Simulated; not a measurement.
# Series on glassy 76SiO2-9BaO-7SrO-4Li2O-4ZrO2 (mol %), by quench rate

Does a slower quench leave a cell of lower energy?

Computed with an electronic-structure code: Kohn-Sham DFT, LDA, PAW (set soft_2). Every run is a single point, with the atoms held where the recipe put them (cutoff of the plane-wave runs 420 eV, fermi-dirac smearing of 0.05 eV).

First member: 128 atoms (34 Si, 4 Ba, 3 Sr, 4 Li, 2 Zr, 81 O) placed at random at 2.87 g/cm³, melted at 4000 K for 10 ps at fixed volume with the Morse and Coulomb pair potential with partial charges (Pedone, Malavasi, Menziani, Cormack and Segre, J. Phys. Chem. B 110, 11780 (2006)). Quenched from 4000 K to 300 K at 10 K/ps and fixed volume, held 10 ps at zero pressure, then minimised at fixed cell.

Last member: 128 atoms (34 Si, 4 Ba, 3 Sr, 4 Li, 2 Zr, 81 O) placed at random at 2.87 g/cm³, melted at 4000 K for 10 ps at fixed volume with the Morse and Coulomb pair potential with partial charges (Pedone, Malavasi, Menziani, Cormack and Segre, J. Phys. Chem. B 110, 11780 (2006)). Quenched from 4000 K to 300 K at 1000 K/ps and fixed volume, held 10 ps at zero pressure, then minimised at fixed cell.

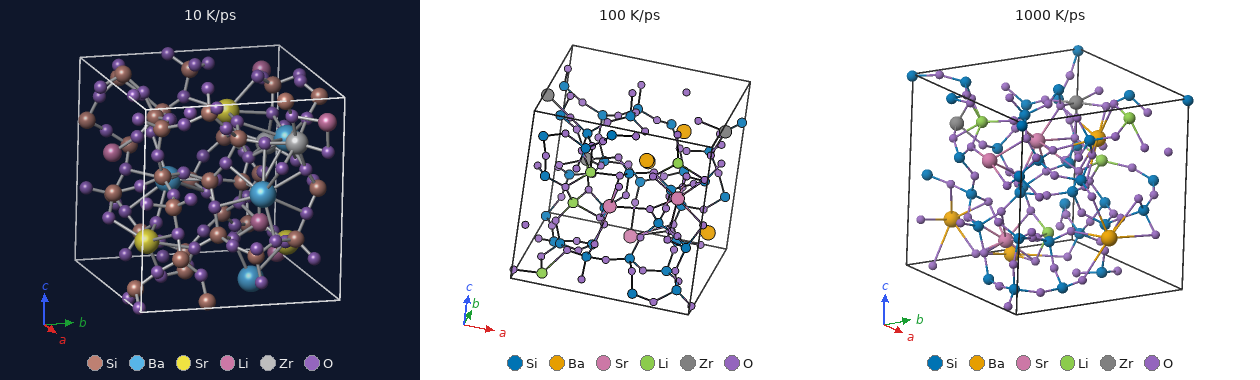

Three members of the series, labelled by quench rate. Bonds to atoms that aren't drawn are left out. Some periodic images of atoms are drawn too.

The members:

| quench rate (K/ps) | reduced formula | atoms | valence electrons | k-mesh | basis | density (g/cm³) |
| --- | --- | --- | --- | --- | --- | --- |
| 10 | Ba4Sr3Li4Zr2Si34O81 | 128 | 728 | 1×1×1 | plane waves | 2.98 |
| 30 | Ba4Sr3Li4Zr2Si34O81 | 128 | 728 | 1×1×1 | plane waves | 2.99 |
| 100 | Ba4Sr3Li4Zr2Si34O81 | 128 | 728 | 1×1×1 | plane waves | 3.07 |
| 300 | Ba4Sr3Li4Zr2Si34O81 | 128 | 728 | 1×1×1 | plane waves | 3.03 |
| 1000 | Ba4Sr3Li4Zr2Si34O81 | 128 | 728 | 1×1×1 | plane waves | 3.11 |

Each cell is one sample from a classical run, so sample-to-sample scatter enters every column.

The input of the first member, without its atom lines; other members have their own cell and atoms, and may differ in mesh, basis and outputs:

```yaml
crystal:
  lattice:
    - [12.22012, 0.0, 0.0]
    - [0.0, 12.22012, 0.0]
    - [0.0, 0.0, 12.22012]
  atoms:
    [... 128 lines ...]
kpoints:
  mp_grid: { grid: [1, 1, 1] }
hamiltonian:
  xc: lda
scf:
  occupations: { method: fermi_dirac, width: 0.05 }
output:
  forces: true
  stress: true
  populations: true
  dos:
    method: { smearing: { sigma: 0.08 } }
    de: 0.1
    projected: { site_lists: { Ba: [Ba], Li: [Li], O: [O], Si: [Si], Sr: [Sr] } }
  eigenvalues: true
  write_density: true
  write_potential: true
  volumetric_format: npy
```

Q: What do these runs give, and what do they cost?

Results; charges are mean Löwdin charges in e:

```csv
quench rate (K/ps),energy less the first member's (meV/atom),pressure (GPa),r.m.s. force (eV/Å),gap (eV),q(Zr),q(Sr),q(Li)
10,0.0,-2.41,0.868,2.82,+1.45,+1.78,+0.76
30,-0.2,-2.07,0.850,3.63,+1.49,+1.78,+0.77
100,6.9,-2.06,0.880,3.10,+1.55,+1.81,+0.77
300,17.4,-1.74,0.887,2.49,+1.51,+1.81,+0.77
1000,35.5,-1.70,0.898,2.45,+1.51,+1.79,+0.77
```

The gap is that between the highest filled and lowest empty Kohn-Sham level on the run's k-points; tail or defect levels can set it. The projection misses up to 0.077 e an atom, so the charges add up to more than the cell's charge.

Bonds in each cell, which the recipe sets and DFT didn't move; cutoffs follow each cell's own g(r) within set bounds (mean length in Å, and neighbours of the second kind about the first):

| quench rate (K/ps) | O-Si length | O-Si count | Ba-O length | Ba-O count |
| --- | --- | --- | --- | --- |
| 10 | - | - | - | - |
| 30 | 1.611 | 1.68 | 2.945 | 6.00 |
| 100 | 1.619 | 1.69 | 2.918 | 7.00 |
| 300 | - | - | - | - |
| 1000 | 1.618 | 1.68 | 2.948 | 7.25 |

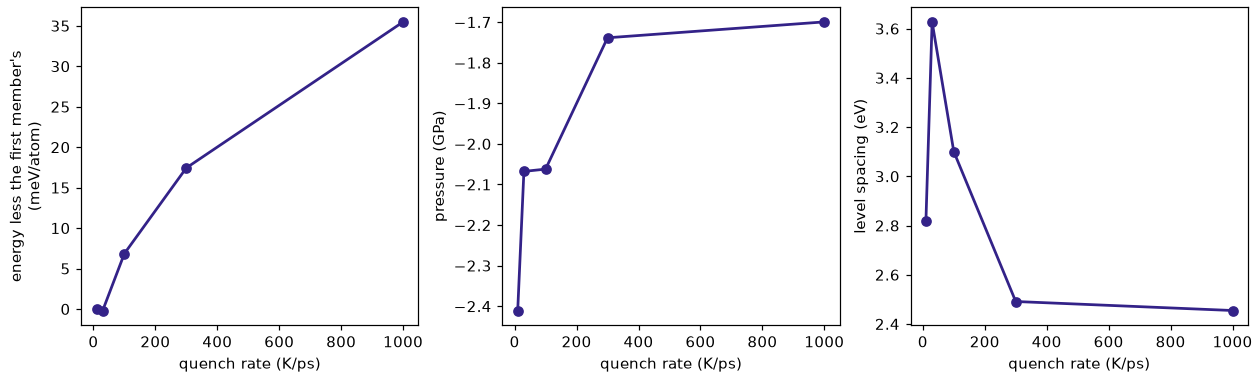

Results against quench rate.

Cost on 8 threads of Arm Neoverse V2, shared host:

```
quench rate (K/ps)  atoms        basis  k-mesh  SCF cycles  time  host memory (GiB)
                10    128  plane waves   1×1×1          10  21 s                2.7
                30    128  plane waves   1×1×1          10  22 s                2.7
               100    128  plane waves   1×1×1          10  22 s                2.6
               300    128  plane waves   1×1×1          10  21 s                2.7
              1000    128  plane waves   1×1×1          10  20 s                2.6
```

Times include the outputs that each run asked for, on hosts shared with other jobs.

**Reading.** The energy against the first member is lowest at 30 K/ps (-0.2 meV/atom) and highest at 1000 K/ps (35.5 meV/atom), rising overall but not at every step; each member is a single configuration. The slowest quench doesn't give the lowest energy; that at 30 K/ps does, by 0.2 meV/atom, which single samples of this size can't show to be real. The gap is lowest at 1000 K/ps (2.45 eV) and highest at 30 K/ps (3.63 eV); in single samples it varies with the configuration. The mean charge on Zr is lowest at 10 K/ps (+1.45 e) and highest at 100 K/ps (+1.55 e). The pressure goes from -2.4 GPa at 10 to -1.7 GPa at 1000 K/ps.

**Limits.** No spin–orbit coupling is included, so levels derived from the heavy atoms are approximate. The network of bonds at the start is that of the classical potential that made the cell, and needn't be the one that DFT or experiment would give. The cells aren't relaxed by DFT, which could reorder their energies. Even the slowest of these quenches is many orders faster than a laboratory quench.

[Logs are printed without paths, hosts, clocks, repeated set-up lines and the standing remarks that a program may print on its own settings, such as how far it seeks lower states.]

[Hosts, paths, dates, database ids (printed as entryN), source tags and the programs' standing remarks are cut or masked in the printed files.]
